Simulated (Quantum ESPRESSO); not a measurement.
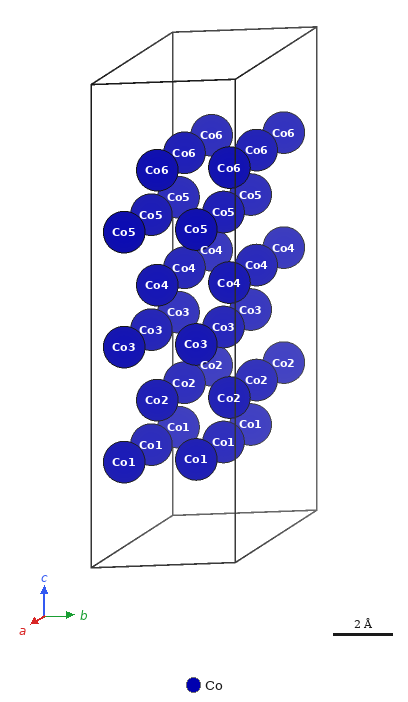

*The input geometry (spheres-only view of the 3 × 2 repeat of the cell, with the vacuum cut short, seen slightly off an axis; atoms are numbered from 1 in the order of the input). An atom can appear more than once, as a periodic image.*

Run report: Co, workfunction calculation (part 1 of 3)

The run: workfunction calculation of Co (slab, 6 atoms in the cell). Method and program: Kohn-Sham DFT of a periodic cell, PBE, PseudoDojo 0.4 SR PBE stringent, spin-polarised (Quantum ESPRESSO 7.5).

The structure derives from a Materials Project entry.

**The input**
```
&CONTROL
  calculation = 'scf'
  prefix = 'pwscf'
  outdir = './tmp'
  pseudo_dir = './pseudo'
  tprnfor = .true.
  disk_io = 'low'
/
&SYSTEM
  ibrav = 0
  celldm(1) = 8
  nat = 6
  ntyp = 1
  ecutwfc = 104
  nbnd = 69
  occupations = 'smearing'
  smearing = 'mp'
  degauss = 0.00734986
  nspin = 2
  starting_magnetization(1) = 0.1176
/
&ELECTRONS
  conv_thr = 6d-09
  electron_maxstep = 150
  mixing_beta = 0.3
  mixing_mode = 'local-TF'
/
ATOMIC_SPECIES
Co    58.9332 Co.upf
CELL_PARAMETERS alat
  0.5875547979387   0.0000000000000   0.0000000000000
 -0.2937773989677   0.5088373811294   0.0000000000000
  0.0000000000000   0.0000000000000   5.9238396529114
ATOMIC_POSITIONS crystal
Co     0.6666666700    0.3333333400    0.2990658670
Co     0.3333333300    0.6666666600    0.3768831468
Co     0.6666666700    0.3333333400    0.4610913601
Co     0.3333333300    0.6666666600    0.5389086399
Co     0.6666666700    0.3333333400    0.6231168532
Co     0.3333333300    0.6666666600    0.7009341330
K_POINTS automatic
12 12 1 0 0 0
```

**File pp_density.in**
```
&INPUTPP
  prefix = 'pwscf'
  outdir = './tmp'
  filplot = 'density.dat'
  plot_num = 0
/
&PLOT
  nfile = 1
  filepp(1) = 'density.dat'
  iflag = 3
  output_format = 6
  fileout = 'density.cube'
/
```

**File pp_potential.in**
```
&INPUTPP
  prefix = 'pwscf'
  outdir = './tmp'
  filplot = 'potential.dat'
  plot_num = 11
/
&PLOT
  nfile = 1
  filepp(1) = 'potential.dat'
  iflag = 3
  output_format = 6
  fileout = 'potential.cube'
/
```

**File pp_spin.in**
```
&INPUTPP
  prefix = 'pwscf'
  outdir = './tmp'
  filplot = 'spin.dat'
  plot_num = 6
/
&PLOT
  nfile = 1
  filepp(1) = 'spin.dat'
  iflag = 3
  output_format = 6
  fileout = 'spin.cube'
/
```

**File pp_elf.in**
```
&INPUTPP
  prefix = 'pwscf'
  outdir = './tmp'
  filplot = 'elf.dat'
  plot_num = 8
/
&PLOT
  nfile = 1
  filepp(1) = 'elf.dat'
  iflag = 3
  output_format = 6
  fileout = 'elf.cube'
/
```

Run as:
```bash
OMP_NUM_THREADS=1 mpirun -n 2 pw.x -nk 2 -in pw.in > pw.out
OMP_NUM_THREADS=1 mpirun -n 1 pp.x -in pp_density.in > pp_density.out
OMP_NUM_THREADS=1 mpirun -n 1 pp.x -in pp_potential.in > pp_potential.out
OMP_NUM_THREADS=1 mpirun -n 1 pp.x -in pp_spin.in > pp_spin.out
OMP_NUM_THREADS=1 mpirun -n 1 pp.x -in pp_elf.in > pp_elf.out
```

**Output**
```
This program is part of the open-source Quantum ESPRESSO suite
     for quantum simulation of materials; please cite
         "P. Giannozzi et al., J. Phys.:Condens. Matter 21 395502 (2009);
         "P. Giannozzi et al., J. Phys.:Condens. Matter 29 465901 (2017);
         "P. Giannozzi et al., J. Chem. Phys. 152 154105 (2020);
          URL
     in publications or presentations arising from this work. More details at

     Message from routine setup:
     using ibrav=0 with symmetry is DISCOURAGED, use correct ibrav instead

     K-points division:     npool     =       2
     Subspace diagonalization in iterative solution of the eigenvalue problem:
     a serial algorithm will be used

     G-vector sticks info
     --------------------
     sticks:   dense  smooth     PW     G-vecs:    dense   smooth      PW
     Sum         637     637    187               130015   130015   20885

     Using Slab Decomposition

     bravais-lattice index     =            0
     lattice parameter (alat)  =       8.0000  a.u.
     unit-cell volume          =     906.7773 (a.u.)^3
     number of atoms/cell      =            6
     number of atomic types    =            1
     number of electrons       =       102.00
     number of Kohn-Sham states=           69
     kinetic-energy cutoff     =     104.0000  Ry
     charge density cutoff     =     416.0000  Ry
     scf convergence threshold =      6.0E-09
     mixing beta               =       0.3000
     number of iterations used =            8  local-TF  mixing
     Exchange-correlation= PBE
                           (   1   4   3   4   0   0   0)

     celldm(1)=   8.000000  celldm(2)=   0.000000  celldm(3)=   0.000000
     celldm(4)=   0.000000  celldm(5)=   0.000000  celldm(6)=   0.000000

     crystal axes: (cart. coord. in units of alat)
               a(1) = (   0.587555   0.000000   0.000000 )
               a(2) = (  -0.293777   0.508837   0.000000 )
               a(3) = (   0.000000   0.000000   5.923840 )

     reciprocal axes: (cart. coord. in units 2 pi/alat)
               b(1) = (  1.701969  0.982632 -0.000000 )
               b(2) = (  0.000000  1.965264  0.000000 )
               b(3) = (  0.000000 -0.000000  0.168809 )

     PseudoPot. # 1 for Co read from file:
     Co.upf
     Pseudo is Norm-conserving + core correction, Zval = 17.0
     Generated using ONCVPSP code by D. R. Hamann
     Using radial grid of 1388 points,  6 beta functions with:
                l(1) =   0
                l(2) =   0
                l(3) =   1
                l(4) =   1
                l(5) =   2
                l(6) =   2

     atomic species   valence    mass     pseudopotential
     Co               17.00    58.93320     Co( 1.00)

     Starting magnetic structure
     atomic species   magnetization
     Co              0.118

     12 Sym. Ops., with inversion, found

   Cartesian axes

     site n.     atom                  positions (alat units)
         1        Co     tau(   1) = (   0.2937774   0.1696125   1.7716182  )
         2        Co     tau(   2) = (   0.0000000   0.3392249   2.2325953  )
         3        Co     tau(   3) = (   0.2937774   0.1696125   2.7314313  )
         4        Co     tau(   4) = (   0.0000000   0.3392249   3.1924084  )
         5        Co     tau(   5) = (   0.2937774   0.1696125   3.6912443  )
         6        Co     tau(   6) = (   0.0000000   0.3392249   4.1522214  )

     number of k points=    19  Methfessel-Paxton smearing, width (Ry)=  0.0073
                       cart. coord. in units 2pi/alat
        k(    1) = (   0.0000000   0.0000000   0.0000000), wk =   0.0069444
        k(    2) = (   0.0000000   0.1637720   0.0000000), wk =   0.0416667
        k(    3) = (   0.0000000   0.3275441   0.0000000), wk =   0.0416667
        k(    4) = (   0.0000000   0.4913161   0.0000000), wk =   0.0416667
        k(    5) = (   0.0000000   0.6550881   0.0000000), wk =   0.0416667
        k(    6) = (   0.0000000   0.8188602   0.0000000), wk =   0.0416667
        k(    7) = (   0.0000000  -0.9826322   0.0000000), wk =   0.0208333
        k(    8) = (   0.1418307   0.2456581   0.0000000), wk =   0.0416667
        k(    9) = (   0.1418307   0.4094301   0.0000000), wk =   0.0833333
        k(   10) = (   0.1418307   0.5732021   0.0000000), wk =   0.0833333
        k(   11) = (   0.1418307   0.7369742   0.0000000), wk =   0.0833333
        k(   12) = (   0.1418307   0.9007462   0.0000000), wk =   0.0833333
        k(   13) = (   0.2836615   0.4913161   0.0000000), wk =   0.0416667
        k(   14) = (   0.2836615   0.6550881   0.0000000), wk =   0.0833333
        k(   15) = (   0.2836615   0.8188602   0.0000000), wk =   0.0833333
        k(   16) = (   0.2836615   0.9826322   0.0000000), wk =   0.0416667
        k(   17) = (   0.4254922   0.7369742   0.0000000), wk =   0.0416667
        k(   18) = (   0.4254922   0.9007462   0.0000000), wk =   0.0833333
        k(   19) = (   0.5673230   0.9826322   0.0000000), wk =   0.0138889

     Dense  grid:   130015 G-vectors     FFT dimensions: (  32,  32, 320)

     Generating pointlists ...
     new r_m :   0.2361 (alat units)  1.8887 (a.u.) for type    1

     Initial potential from superposition of free atoms

     starting charge     101.9983, renormalised to     102.0000

     negative rho (up, down):  1.163E-05 9.185E-06
     Starting wfcs are   60 randomized atomic wfcs +    9 random wfcs

     Self-consistent Calculation

     iteration #  1     ecut=   104.00 Ry     beta= 0.30
     Davidson diagonalization with overlap
     ethr =  1.00E-02,  avg # of iterations =  5.4

     total energy              =   -1848.13742529 Ry
     estimated scf accuracy    <       2.13604199 Ry

     total magnetization       =     9.99 Bohr mag/cell
     absolute magnetization    =    10.23 Bohr mag/cell

     iteration #  2     ecut=   104.00 Ry     beta= 0.30
     Davidson diagonalization with overlap
     ethr =  2.09E-03,  avg # of iterations =  1.0

     total energy              =   -1848.14059829 Ry
     estimated scf accuracy    <       0.35042263 Ry

     total magnetization       =    10.03 Bohr mag/cell
     absolute magnetization    =    10.37 Bohr mag/cell

     iteration #  3     ecut=   104.00 Ry     beta= 0.30
     Davidson diagonalization with overlap
     ethr =  3.44E-04,  avg # of iterations =  3.2

     total energy              =   -1848.10930648 Ry
     estimated scf accuracy    <       0.75637058 Ry

     total magnetization       =    10.00 Bohr mag/cell
     absolute magnetization    =    10.49 Bohr mag/cell

     iteration #  4     ecut=   104.00 Ry     beta= 0.30
     Davidson diagonalization with overlap
     ethr =  3.44E-04,  avg # of iterations =  3.1

     total energy              =   -1848.13331114 Ry
     estimated scf accuracy    <       0.02726072 Ry

     total magnetization       =     9.97 Bohr mag/cell
     absolute magnetization    =    10.85 Bohr mag/cell

     iteration #  5     ecut=   104.00 Ry     beta= 0.30
     Davidson diagonalization with overlap
     ethr =  2.67E-05,  avg # of iterations =  5.0

     total energy              =   -1848.13016622 Ry
     estimated scf accuracy    <       0.02168844 Ry

     total magnetization       =     9.99 Bohr mag/cell
     absolute magnetization    =    10.92 Bohr mag/cell

     iteration #  6     ecut=   104.00 Ry     beta= 0.30
     Davidson diagonalization with overlap
     ethr =  2.13E-05,  avg # of iterations =  4.0

     total energy              =   -1848.12843740 Ry
     estimated scf accuracy    <       0.02578077 Ry

     total magnetization       =    10.05 Bohr mag/cell
     absolute magnetization    =    11.06 Bohr mag/cell

     iteration #  7     ecut=   104.00 Ry     beta= 0.30
     Davidson diagonalization with overlap
     ethr =  2.13E-05,  avg # of iterations =  3.6

     total energy              =   -1848.12858342 Ry
     estimated scf accuracy    <       0.01539857 Ry

     total magnetization       =    10.06 Bohr mag/cell
     absolute magnetization    =    11.19 Bohr mag/cell

     iteration #  8     ecut=   104.00 Ry     beta= 0.30
     Davidson diagonalization with overlap
     ethr =  1.51E-05,  avg # of iterations =  3.0

     negative rho (up, down):  7.408E-04 2.355E-05

     total energy              =   -1848.12627962 Ry
     estimated scf accuracy    <       0.01303633 Ry

     total magnetization       =    10.06 Bohr mag/cell
     absolute magnetization    =    11.12 Bohr mag/cell

     iteration #  9     ecut=   104.00 Ry     beta= 0.30
     Davidson diagonalization with overlap
     ethr =  1.28E-05,  avg # of iterations =  5.1

     negative rho (up, down):  4.114E-03 3.283E-03

     total energy              =   -1848.12598990 Ry
     estimated scf accuracy    <       0.00361880 Ry

     total magnetization       =    10.07 Bohr mag/cell
     absolute magnetization    =    11.17 Bohr mag/cell

     iteration # 10     ecut=   104.00 Ry     beta= 0.30
     Davidson diagonalization with overlap
     ethr =  3.55E-06,  avg # of iterations =  5.8

     negative rho (up, down):  3.986E-03 3.355E-03

     total energy              =   -1848.12572304 Ry
     estimated scf accuracy    <       0.00330598 Ry

     total magnetization       =    10.04 Bohr mag/cell
     absolute magnetization    =    11.08 Bohr mag/cell

     iteration # 11     ecut=   104.00 Ry     beta= 0.30
     Davidson diagonalization with overlap
     ethr =  3.24E-06,  avg # of iterations =  4.3

     negative rho (up, down):  4.598E-03 4.095E-03

     total energy              =   -1848.12587041 Ry
     estimated scf accuracy    <       0.00206906 Ry

     total magnetization       =    10.05 Bohr mag/cell
     absolute magnetization    =    11.08 Bohr mag/cell

     iteration # 12     ecut=   104.00 Ry     beta= 0.30
     Davidson diagonalization with overlap
     ethr =  2.03E-06,  avg # of iterations =  6.3

     negative rho (up, down):  2.905E-03 2.546E-03

     total energy              =   -1848.12594497 Ry
     estimated scf accuracy    <       0.00022998 Ry

     total magnetization       =    10.05 Bohr mag/cell
     absolute magnetization    =    11.12 Bohr mag/cell

     iteration # 13     ecut=   104.00 Ry     beta= 0.30
     Davidson diagonalization with overlap
     ethr =  2.25E-07,  avg # of iterations =  4.3

     negative rho (up, down):  8.315E-04 7.102E-04

     total energy              =   -1848.12590319 Ry
     estimated scf accuracy    <       0.00038791 Ry

     total magnetization       =    10.05 Bohr mag/cell
     absolute magnetization    =    11.12 Bohr mag/cell

     iteration # 14     ecut=   104.00 Ry     beta= 0.30
     Davidson diagonalization with overlap
     ethr =  2.25E-07,  avg # of iterations =  5.3

     negative rho (up, down):  2.978E-04 2.452E-04

     total energy              =   -1848.12591775 Ry
     estimated scf accuracy    <       0.00000798 Ry

     total magnetization       =    10.06 Bohr mag/cell
     absolute magnetization    =    11.14 Bohr mag/cell

     iteration # 15     ecut=   104.00 Ry     beta= 0.30
     Davidson diagonalization with overlap
     ethr =  7.82E-09,  avg # of iterations =  4.5

     negative rho (up, down):  1.329E-05 3.885E-06

     total energy              =   -1848.12591797 Ry
     estimated scf accuracy    <       0.00000650 Ry

     total magnetization       =    10.06 Bohr mag/cell
     absolute magnetization    =    11.13 Bohr mag/cell

     iteration # 16     ecut=   104.00 Ry     beta= 0.30
     Davidson diagonalization with overlap
     ethr =  6.38E-09,  avg # of iterations =  5.4

     negative rho (up, down):  5.510E-06 9.529E-07

     total energy              =   -1848.12591860 Ry
     estimated scf accuracy    <       0.00000013 Ry

     total magnetization       =    10.06 Bohr mag/cell
     absolute magnetization    =    11.14 Bohr mag/cell

     iteration # 17     ecut=   104.00 Ry     beta= 0.30
     Davidson diagonalization with overlap
     ethr =  1.29E-10,  avg # of iterations =  2.4

     total energy              =   -1848.12591897 Ry
     estimated scf accuracy    <       0.00000007 Ry

     total magnetization       =    10.06 Bohr mag/cell
     absolute magnetization    =    11.14 Bohr mag/cell

     iteration # 18     ecut=   104.00 Ry     beta= 0.30
     Davidson diagonalization with overlap
     ethr =  6.67E-11,  avg # of iterations =  3.2

     Magnetic moment per site  (integrated on atomic sphere of radius R)
     atom   1 (R=0.236)  charge= 15.4022  magn=  1.7791
     atom   2 (R=0.236)  charge= 15.4564  magn=  1.7618
     atom   3 (R=0.236)  charge= 15.4594  magn=  1.7264
     atom   4 (R=0.236)  charge= 15.4594  magn=  1.7264
     atom   5 (R=0.236)  charge= 15.4564  magn=  1.7618
     atom   6 (R=0.236)  charge= 15.4022  magn=  1.7791

     End of self-consistent calculation

 ------ SPIN UP ------------

          k = 0.0000 0.0000 0.0000 ( 16395 PWs)   bands (ev):

   -89.3058 -89.3039 -89.2761 -89.2402 -89.1680 -89.1680 -52.7374 -52.7067
   -52.6354 -52.5026 -52.4707 -52.4605 -52.4605 -52.4587 -52.4587 -52.4375
   -52.4375 -52.4325 -52.4074 -52.4074 -52.3047 -52.3047 -52.3047 -52.3047
    -2.0163  -1.3606  -0.4282   0.7634   1.3626   1.5096   3.7110   3.9012
     3.9801   4.0097   4.0097   4.0214   4.0214   4.0382   4.0806   4.0806
     4.2059   4.2059   4.3292   4.3292   4.3755   4.3755   4.8620   4.8915
     4.8915   5.1202   5.1202   5.3554   5.3554   5.7340   5.7340   5.8145
     5.8145   5.8550   5.8550   6.3456   6.8507  11.3466  11.5521  12.7021
    13.5131  14.9209  15.4938  17.8308  18.1222

          k = 0.0000 0.1638 0.0000 ( 16303 PWs)   bands (ev):
```

The Quantum ESPRESSO run behind this needed 30 min on 2 MPI ranks of Intel Xeon at 2.5 GHz (Skylake/Cascade Lake). The host was shared with other jobs.
